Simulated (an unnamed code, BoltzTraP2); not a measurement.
## HfO2: band edges, effective masses and transport

Wanted: the gap, valleys, effective masses and constant-relaxation-time transport of HfO2.

Calculated with the unnamed code; DFT PBEsol, scalar-relativistic, plane waves, PAW.

## 1. The starting structure

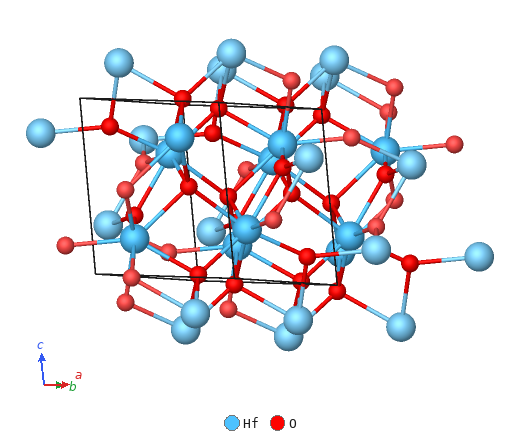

The starting structure, seen from a free direction (hafnium blue, oxygen red). 1×2×1 cells are drawn. Some periodic images of atoms are drawn too.

## 2. A first look on a coarse mesh

A cheap first run: it tells metal from semiconductor and sets the mesh and the occupations of what follows.

input.yaml reads:

```yaml
crystal:
  lattice:
    - [5.118, 0.0, 0.0]
    - [0.0, 5.1857, 0.0]
    - [-0.858663, 0.0, 5.213867]
  atoms:
    - { symbol: Hf, position: [0.2755, 0.0397, 0.208] }
    - { symbol: Hf, position: [0.7245, 0.5397, 0.292] }
    - { symbol: Hf, position: [0.7245, 0.9603, 0.792] }
    - { symbol: Hf, position: [0.2755, 0.4603, 0.708] }
    - { symbol: O, position: [0.4487, 0.7581, 0.4801] }
    - { symbol: O, position: [0.5513, 0.2581, 0.0199] }
    - { symbol: O, position: [0.5513, 0.2419, 0.5199] }
    - { symbol: O, position: [0.4487, 0.7419, 0.9801] }
    - { symbol: O, position: [0.0742, 0.3316, 0.3467] }
    - { symbol: O, position: [0.9258, 0.8316, 0.1533] }
    - { symbol: O, position: [0.9258, 0.6684, 0.6533] }
    - { symbol: O, position: [0.0742, 0.1684, 0.8467] }
kpoints:
  mp_grid: { grid: [4, 4, 4] }
hamiltonian:
  xc: pbesol
scf:
  occupations: { method: gaussian, width: 0.05 }
output:
  forces: true
  stress: true
  eigenvalues: true
```

Command:

```
$ dft run input.yaml --threads 4 --pin off --max-ram 16384MiB --backend cpu --events-out ev --progress --plain --runs-dir out
```

Numbers of over 12 decimals in the logs are rounded to 6 here.

What it wrote:

```text
Engine: dft, aarch64-unknown-linux-gnu
Pseudopotentials: kind: paw
Pseudopotential: Hf, paw, valence charge 26, recommended cutoff 420 eV (normal), Hf.paw
Pseudopotential: O, paw, valence charge 6, recommended cutoff 420 eV (normal), O.paw
Functional definition: PBEsol
  exchange = pbesol_x
  correlation = pbesol_c
Crystal: 12 atoms, lattice volume = 138.378 Å³
Basis set: ecut = 420 eV, 2699 PW (Γ), exchange–correlation on 72×72×72 points (8 copies of the dense FFT grid, shifted against one another)
Bands: 92, of which v1, the nominal top of the filled ones, is band 76 counted from 1 (75 counted from 0)
Symmetry: 4 space group operations
Space group: P21/c (ITA 14), of the structure as read, at distance tolerance 5.2e-5 Å
k-points: 30 of 64
Non-local potential: Hf, projectors of the file, l = 0: 3, l = 1: 2, l = 2: 2, l = 3: 3
Non-local potential: O, projectors of the file, l = 0: 2, l = 1: 2, l = 2: 1
PAW form: soft (Blöchl's): semilocal exchange-correlation on the pseudo side does not see the compensation charge
PAW frozen core: Hf, regenerated for the run's functional, and the local potential with it (the file was generated under x = pbe(κ = 0.804, μ = 0.219515), c = pbe(β = 0.066725))
PAW frozen core: O, regenerated for the run's functional, and the local potential with it (the file was generated under x = pbe(κ = 0.804, μ = 0.219515), c = pbe(β = 0.066725))
PAW one-centre angular grid: Hf, 590 points (default); XC on 64 Gauss nodes
PAW one-centre angular grid: O, 110 points (default); XC on 64 Gauss nodes
Initial density: superposition of atomic densities (neutral atoms: chi_scale 0, normalization atom), corrected by the library's trained network
Initial wavefunctions: pseudopotential atomic-orbital guess
Functional: x = pbesol(κ = 0.804, μ = 0.123457), c = pbesol(β = 0.046)
SCF iter   1: F=—  HF=-66901.211936 eV  |F-HF|=—  |Δ(HF+E_count)|=         —  Δρ=1.86e-2  dr2=3.90e-1  ethr=1.77e-3  ⟨swp⟩=5.5  Hψ=8663  notcnv=0  defer=64
preconditioner: auto → Resta (q_TF=auto, 2.771 Å⁻¹)  ε∞=5.4  [insulator: Δε(μ)=3.841 eV  Ē_g=18.056 eV  σ=0.050 eV  W_gap=1.00  n_scr=52 (ndim 8)  ℏωp=37.9 eV  f_vac=0.076  D(μ)=0.00/eV (n_scr^D=0)  ε∞_Penn≈5.4]
SCF iter   2: F=—  HF=-66901.113971 eV  |F-HF|=—  |Δ(HF+E_count)|=   9.80e-2  Δρ=3.02e-3  dr2=4.76e-3  ethr=2.56e-4  ⟨swp⟩=2.0  Hψ=4982  notcnv=0  defer=301
SCF iter   3: F=—  HF=-66901.114066 eV  |F-HF|=—  |Δ(HF+E_count)|=   9.47e-5  Δρ=1.52e-3  dr2=1.61e-3  ethr=3.13e-6  ⟨swp⟩=2.0  Hψ=4180  notcnv=0  defer=181
automatic band count: iteration 3 solves 88 bands in place of 92: the levels show a gap, and the empty bands left out lie too high to hold charge; the band table lists the bands solved (type scf.n_extra_bands for more)
SCF iter   4: F=—  HF=-66901.114557 eV  |F-HF|=—  |Δ(HF+E_count)|=   4.91e-4  Δρ=6.25e-4  dr2=3.71e-4  ethr=1.06e-6  ⟨swp⟩=2.9  Hψ=5394  notcnv=0  defer=181
SCF iter   5: F=—  HF=-66901.114429 eV  |F-HF|=—  |Δ(HF+E_count)|=   1.28e-4  Δρ=1.45e-4  dr2=2.65e-5  ethr=2.44e-7  ⟨swp⟩=2.8  Hψ=5722  notcnv=0  defer=181
SCF iter   6: F=—  HF=-66901.114427 eV  |F-HF|=—  |Δ(HF+E_count)|=   1.76e-6  Δρ=2.74e-5  dr2=1.25e-6  ethr=1.74e-8  ⟨swp⟩=2.0  Hψ=4739  notcnv=0  defer=181
SCF iter   7: F=—  HF=-66901.114428 eV  |F-HF|=—  |Δ(HF+E_count)|=   6.28e-7  Δρ=1.48e-5  dr2=2.68e-7  ethr=6.58e-11  ⟨swp⟩=10.1  Hψ=13416  notcnv=0
SCF iter   8: F=-66901.114428 eV  HF=-66901.114428 eV  |F-HF|=4.21e-8  |Δ(HF+E_count)|=   1.81e-8  Δρ=7.48e-6  dr2=7.35e-8  ethr=6.58e-11  ⟨swp⟩=4.2  Hψ=9100  notcnv=0
SCF 1 converged in 8 iterations: F = -66901.114428 eV  dr2 = 7.35e-8
  greatest PAW one-centre occupation: 0.999 electrons in one spin orbital (limit 2), on the Hf atom at site 3 (counted from 0), in its partial waves of l = 3
SCF converged after 8 iterations
Free energy (F): -66901.114428 eV
Harris-Foulkes:  -66901.114428 eV  (|F-HF|=4.21e-8)
Internal energy: -66901.114428 eV  (E = F + TS)
E sigma→0 (E₀):  -66901.114428 eV
Fermi energy:    15.989269 eV
--- Per-component energies (eV) ---
  E_band       = -6.256477
  E_kinetic    = 3084.803774
  E_local      = -24609.839004  (includes V_loc(G=0)·N_el)
  E_nonlocal   = -4562.276285
  E_hartree    = 11246.372221
  E_xc         = -1773.358582
  E_vxc        = -1811.786300  (∫ρ·V_xc dr)
  E_paw        = -28446.760959  (= ΣΔE_a)
  E_vpaw       = 5400.072369  (= ΣTr[D̂ρ^β])
  E_aug_tail   = 0.019787  (compensation charges beyond the density's cutoff)
  E_ewald      = -21845.362049
  E_core_change = 5.286670  (= ΣΔE_core)
  E_smearing   = -0.000000  (= −TS)
  E_closure    = -0.000000  (closes the sum)
  Σ components = -66901.114428   (vs F -66901.114428, Δ=0.00e0)
--- Forces (eV/Å), atoms counted from 1 ---
  atom   1  Hf     0.19652007     0.05340040     0.05070510
  atom   2  Hf    -0.19652007     0.05340040    -0.05070510
  atom   3  Hf    -0.19652007    -0.05340040    -0.05070510
  atom   4  Hf     0.19652007    -0.05340040     0.05070510
  atom   5  O     -0.07371561    -0.03434005    -0.07605602
  atom   6  O      0.07371561    -0.03434005     0.07605602
  atom   7  O      0.07371561     0.03434005     0.07605602
  atom   8  O     -0.07371561     0.03434005    -0.07605602
  atom   9  O     -0.39210796     0.19272416    -0.09585494
  atom  10  O      0.39210796     0.19272416     0.09585494
  atom  11  O      0.39210796    -0.19272416     0.09585494
  atom  12  O     -0.39210796    -0.19272416    -0.09585494
  max |Σ_I F_I| component: 8.33e-17 eV/Å
--- Stress (GPa, compression-positive) ---
       -1.643722       0.000000       0.030508
        0.000000      -2.232141       0.000000
        0.030508       0.000000      -0.972849
  P = ⅓ Tr σ = -1.6162 GPa (-16.162 kbar)
--- Band table (eV; the first three rows and the last of 30) ---
  k-point 0: bands = [... 72 lower, 13.4692, 13.4872, 13.8274, 13.9667, 18.4401, 19.0264, 19.2058, 19.4238, ... 8 higher]
  k-point 1: bands = [... 72 lower, 13.1834, 13.4119, 13.6460, 13.7523, 18.5382, 18.8982, 19.0268, 19.4642, ... 8 higher]
  k-point 2: bands = [... 72 lower, 13.1772, 13.1772, 13.4930, 13.4930, 18.7080, 18.7080, 19.1536, 19.1536, ... 8 higher]
  k-point 29: bands = [... 72 lower, 12.9512, 12.9512, 13.2456, 13.2456, 18.5064, 18.5064, 19.2125, 19.2125, ... 8 higher]
```

Run time: 7 s. Hardware: 4 threads of Arm Neoverse V2, shared host; peak memory 0.72 GiB; 27 s of CPU time.

A gap read on the k-mesh alone can miss the band edges.

Numbers from this step:

- free energy: -66901.1144 eV
- pressure: -1.616 GPa
- energy per atom: -5575.0929 eV
- volume per atom: 11.53 Å³/atom
- VBM k: 0, 0, 0
- CBM k: -0.5, 0, 0
- gap on the ground-state mesh: 4.045 eV
- direct gap on the ground-state mesh: 4.141 eV

Force by atom:

```
atom  x (eV/Å)  y (eV/Å)  z (eV/Å)   size
 Hf1     0.197     0.053     0.051  0.210
 Hf2    -0.197     0.053    -0.051  0.210
 Hf3    -0.197    -0.053    -0.051  0.210
 Hf4     0.197    -0.053     0.051  0.210
  O5    -0.074    -0.034    -0.076  0.111
  O6     0.074    -0.034     0.076  0.111
  O7     0.074     0.034     0.076  0.111
  O8    -0.074     0.034    -0.076  0.111
  O9    -0.392     0.193    -0.096  0.447
 O10     0.392     0.193     0.096  0.447
 O11     0.392    -0.193     0.096  0.447
 O12    -0.392    -0.193    -0.096  0.447
```

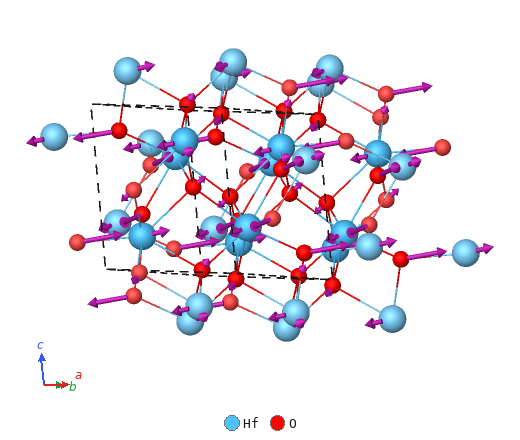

Force as arrows, the longest 0.447 eV/Å. 1×2×1 cells are drawn. Some periodic images of atoms are drawn too.

The cell starts stretched (-1.6 GPa), and the mesh shows a gap of 4.05 eV.

## 3. Run at the given cell

The cell keeps its given size, so that the results do not carry the functional's error in volume. The ions relax in it.

input.yaml, as its differences from that of step 2:

```diff
@@ -19,3 +19,3 @@
 kpoints:
-  mp_grid: { grid: [4, 4, 4] }
+  mp_grid: { grid: [6, 6, 6] }
 hamiltonian:
@@ -23,3 +23,3 @@
 scf:
-  occupations: { method: gaussian, width: 0.05 }
+  occupations: { method: gaussian, width: 0.02 }
 output:
@@ -28 +28,10 @@
   eigenvalues: true
+  populations: true
+  write_density: true
+  write_potential: true
+  elf: true
+  volumetric_format: npy
+relax:
+  adjacent_minimum: "off"
+  f_tol: 0.001
+  max_steps: 60
```

What it wrote:

```text
[...]
Crystal: 12 atoms, lattice volume = 138.378 Å³
Basis set: ecut = 420 eV, 2699 PW (Γ), exchange–correlation on 72×72×72 points (8 copies of the dense FFT grid, shifted against one another)
Bands: 92, of which v1, the nominal top of the filled ones, is band 76 counted from 1 (75 counted from 0)
Symmetry: 4 space group operations
[...]
k-points: 80 of 216
[...]
SCF iter   1: F=—  HF=-66901.211657 eV  |F-HF|=—  |Δ(HF+E_count)|=         —  Δρ=1.86e-2  dr2=3.90e-1  ethr=1.77e-3  ⟨swp⟩=6.0  Hψ=22804  notcnv=0  defer=354
[...]
SCF iter   8: F=-66901.114108 eV  HF=-66901.114108 eV  |F-HF|=5.36e-8  |Δ(HF+E_count)|=   3.44e-8  Δρ=7.95e-6  dr2=8.01e-8  ethr=6.58e-11  ⟨swp⟩=8.0  Hψ=46314  notcnv=0
SCF 1 converged in 8 iterations: F = -66901.114108 eV  dr2 = 8.01e-8
[...]
relax step   1: F+E_penalty+E_count = -66901.11410817 eV  Δ(F+E_penalty+E_count) = +0.000e0 eV  max|allowed force component| = 3.921e-1 eV/Å  Δτ_max = 0.0000 Å  (8 SCF iters, dr2 threshold 1.00e-7 eV, accepted)
[...]
iter 1 solved again at ethr=2.55e-5 eV; its pass at ethr=3.10e-3 eV (dr2=3.88e-2 eV) is discarded
[...]
SCF iter   6: F=-66901.126426 eV  HF=-66901.126426 eV  |F-HF|=1.53e-7  |Δ(HF+E_count)|=   3.36e-6  Δρ=2.78e-5  dr2=1.21e-6  ethr=3.34e-9  ⟨swp⟩=11.0  Hψ=68458  notcnv=0
SCF 2 converged in 6 iterations: F = -66901.126426 eV  dr2 = 1.21e-6
relax step   2: F+E_penalty+E_count = -66901.12642582 eV  Δ(F+E_penalty+E_count) = -1.232e-2 eV  max|allowed force component| = 2.249e-1 eV/Å  Δτ_max = 0.0305 Å  (6 SCF iters, dr2 threshold 9.61e-6 eV, accepted)
SCF iter   1: F=—  HF=-66901.142912 eV  |F-HF|=—  |Δ(HF+E_count)|=         —  Δρ=3.17e-3  dr2=7.16e-3  ethr=5.01e-5  ⟨swp⟩=3.0  Hψ=14853  notcnv=0  defer=785
[...]
SCF iter   5: F=-66901.140765 eV  HF=-66901.140766 eV  |F-HF|=1.52e-6  |Δ(HF+E_count)|=   1.02e-6  Δρ=3.06e-5  dr2=8.34e-7  ethr=2.08e-9  ⟨swp⟩=15.8  Hψ=73385  notcnv=0
SCF 3 converged in 5 iterations: F = -66901.140765 eV  dr2 = 8.34e-7
[...]
relax step   3: F+E_penalty+E_count = -66901.14076452 eV  Δ(F+E_penalty+E_count) = -1.434e-2 eV  max|allowed force component| = 6.251e-2 eV/Å  Δτ_max = 0.0157 Å  (5 SCF iters, dr2 threshold 3.16e-6 eV, accepted)
[...]
relax step   4: F+E_penalty+E_count = -66901.14196128 eV  Δ(F+E_penalty+E_count) = -1.197e-3 eV  max|allowed force component| = 2.934e-2 eV/Å  Δτ_max = 0.0043 Å  (5 SCF iters, dr2 threshold 3.02e-7 eV, accepted)
[...]
relax step   5: F+E_penalty+E_count = -66901.14259024 eV  Δ(F+E_penalty+E_count) = -6.290e-4 eV  max|allowed force component| = 2.193e-3 eV/Å  Δτ_max = 0.0072 Å  (5 SCF iters, dr2 threshold 6.65e-8 eV, accepted)
SCF iter   1: F=—  HF=-66901.142633 eV  |F-HF|=—  |Δ(HF+E_count)|=         —  Δρ=3.55e-5  dr2=8.24e-7  ethr=5.39e-9  ⟨swp⟩=2.0  Hψ=13920  notcnv=0
[...]
SCF iter   5: F=-66901.142593 eV  HF=-66901.142593 eV  |F-HF|=8.73e-11  |Δ(HF+E_count)|=  3.35e-10  Δρ=5.66e-7  dr2=4.08e-10  ethr=1.00e-12  ⟨swp⟩=9.0  Hψ=44561  notcnv=0
SCF 6 converged in 5 iterations: F = -66901.142593 eV  dr2 = 4.08e-10
relax step   6: F+E_penalty+E_count = -66901.14259252 eV  Δ(F+E_penalty+E_count) = -2.277e-6 eV  max|allowed force component| = 3.169e-4 eV/Å  Δτ_max = 0.0003 Å  (5 SCF iters, accepted)
SCF converged after 5 iterations
Free energy (F): -66901.142593 eV
[...]
Internal energy: -66901.142593 eV  (E = F + TS)
E sigma→0 (E₀):  -66901.142593 eV
Fermi energy:    15.991533 eV
[...]
--- Forces (eV/Å), atoms counted from 1 ---
  atom   1  Hf    -0.00010782     0.00022428    -0.00024431
  atom   2  Hf     0.00010782     0.00022428     0.00024431
  atom   3  Hf     0.00010782    -0.00022428     0.00024431
  atom   4  Hf    -0.00010782    -0.00022428    -0.00024431
  atom   5  O     -0.00003743    -0.00031694    -0.00001586
  atom   6  O      0.00003743    -0.00031694     0.00001586
  atom   7  O      0.00003743     0.00031694     0.00001586
  atom   8  O     -0.00003743     0.00031694    -0.00001586
  atom   9  O      0.00018589    -0.00020471    -0.00020444
  atom  10  O     -0.00018589    -0.00020471     0.00020444
  atom  11  O     -0.00018589     0.00020471     0.00020444
  atom  12  O      0.00018589     0.00020471    -0.00020444
  max |Σ_I F_I| component: 0.00e0 eV/Å
--- Stress (GPa, compression-positive) ---
       -2.245675       0.000000      -0.679594
        0.000000      -1.915517       0.000000
       -0.679594       0.000000      -1.621037
  P = ⅓ Tr σ = -1.9274 GPa (-19.274 kbar)
--- Band table (eV; the first three rows and the last of 80) ---
  k-point 0: bands = [... 72 lower, 13.4602, 13.4836, 13.7979, 14.0037, 18.4322, 19.0206, 19.1369, 19.4757, ... 12 higher]
  k-point 1: bands = [... 72 lower, 13.2603, 13.4481, 13.6952, 13.9113, 18.4816, 18.9579, 19.0189, 19.5778, ... 12 higher]
  k-point 2: bands = [... 72 lower, 13.2304, 13.3943, 13.4726, 13.6672, 18.5773, 18.8000, 19.0631, 19.3588, ... 12 higher]
  k-point 79: bands = [... 72 lower, 12.9245, 12.9245, 13.2609, 13.2609, 18.4923, 18.4923, 19.1961, 19.1961, ... 12 higher]
--- Relaxed structure (6 steps of the walk, 6 accepted, 0 SCFs on fresh bases) ---
  F+E_penalty+E_count = -66901.14259252 eV   max|allowed force component| = 3.169e-4 eV/Å
  atoms:
    - { symbol: Hf, position: [0.276531, 0.042799, 0.208313] }
    - { symbol: Hf, position: [0.723469, 0.542799, 0.291687] }
    - { symbol: Hf, position: [0.723469, 0.957201, 0.791687] }
    - { symbol: Hf, position: [0.276531, 0.457201, 0.708313] }
    - { symbol: O, position: [0.448488, 0.757947, 0.478946] }
    - { symbol: O, position: [0.551512, 0.257947, 0.021054] }
    - { symbol: O, position: [0.551512, 0.242053, 0.521054] }
    - { symbol: O, position: [0.448488, 0.742053, 0.978946] }
    - { symbol: O, position: [0.070021, 0.334528, 0.343741] }
    - { symbol: O, position: [0.929979, 0.834528, 0.156259] }
    - { symbol: O, position: [0.929979, 0.665472, 0.656259] }
    - { symbol: O, position: [0.070021, 0.165472, 0.843741] }
--- Löwdin populations: 12 sites ---
  site symbol       q [e]
     0     Hf     24.6193
     1     Hf     24.6193
     2     Hf     24.6193
     3     Hf     24.6193
     4      O      6.6624
     5      O      6.6624
     6      O      6.6624
     7      O      6.6624
     8      O      6.6209
     9      O      6.6209
    10      O      6.6209
    11      O      6.6209
  spilling = 0.002563 (of n_electrons = 152.000000)
```

The job ended after 2.1 min (4 threads; peak memory 1.1 GiB).

The steps of the relaxation:

```
step  energy less that of the first step (eV)  largest force component (eV/Å)
   1                                   0.0000                          0.3921
   2                                  -0.0123                          0.2249
   3                                  -0.0267                          0.0625
   4                                  -0.0279                          0.0293
   5                                  -0.0285                          0.0022
   6                                  -0.0285                          0.0003
```

Forces are held to the 4 operations that the run works with; a distortion that breaks them can't arise in this run.

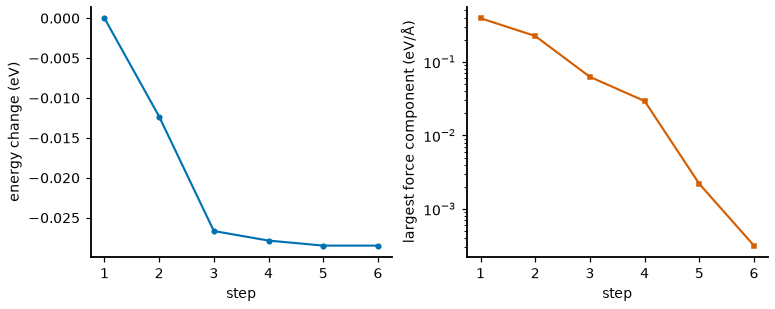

Energy and largest force along the relaxation.

The atoms that moved most (Å):

```
atom      dx      dy      dz  length
 O12  -0.019  -0.015  -0.015   0.029
 O11   0.019  -0.015   0.015   0.029
  O9  -0.019   0.015  -0.015   0.029
 O10   0.019   0.015   0.015   0.029
 Hf4   0.005  -0.016   0.002   0.017
 Hf2  -0.005   0.016  -0.002   0.017
 Hf3  -0.005  -0.016  -0.002   0.017
 Hf1   0.005   0.016   0.002   0.017
```

This step gave:

```
free energy                         : -66901.1426 eV
pressure                            : -1.927 GPa
energy per atom                     : -5575.0952 eV
gap on the ground-state mesh        : 3.976 eV
direct gap on the ground-state mesh : 4.071 eV
```

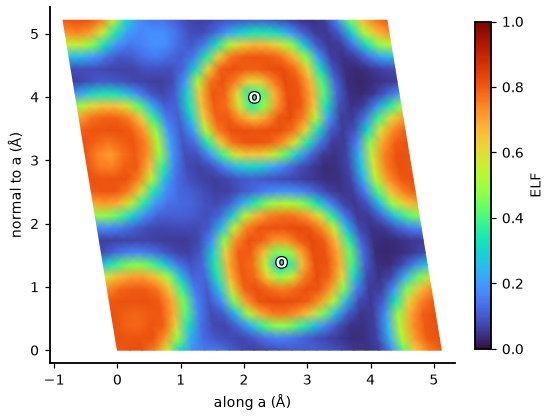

ELF in the ac plane at fractional y = 0.242, with atoms of O within 0.2 Å of it. It is the smooth field of the valence electrons, not physical close to the nuclei. The map starts off the cell's origin, so that atoms lie inside it.

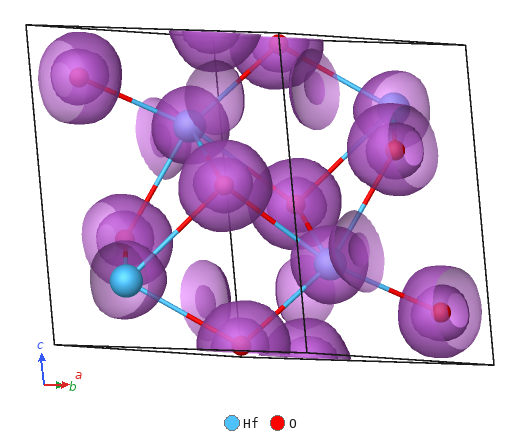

Surface of ELF = 0.78.

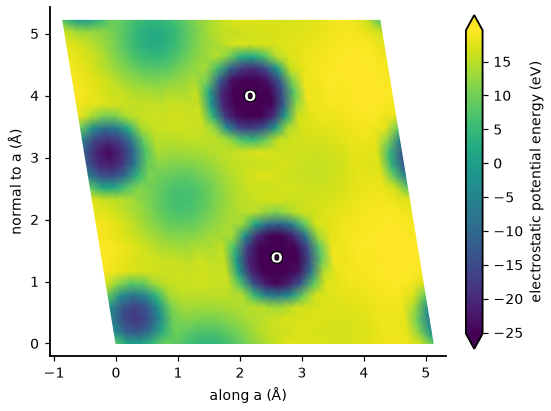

Electrostatic potential energy in the ac plane at fractional y = 0.242, with atoms of O within 0.2 Å of it. With pseudopotentials it is smooth inside the atoms' cores, unlike the true potential. The map starts off the cell's origin, so that atoms lie inside it.

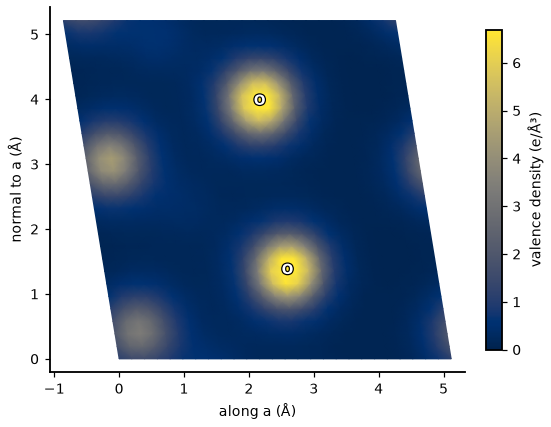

Valence density in the ac plane at fractional y = 0.242, with atoms of O within 0.2 Å of it. It is the smooth field of the valence electrons, not physical close to the nuclei. The map starts off the cell's origin, so that atoms lie inside it.

(Part 1 of 4 ends here.)

[Launcher and loader lines and one remark on files are left out of these logs.]

[Logs are printed without paths, hosts, clocks, repeated set-up lines and the standing remarks that a program may print on its own settings, such as how far it seeks lower states.]

[Hosts, paths, dates, database ids (printed as entryN), source tags and the programs' standing remarks are cut or masked in the printed files.]
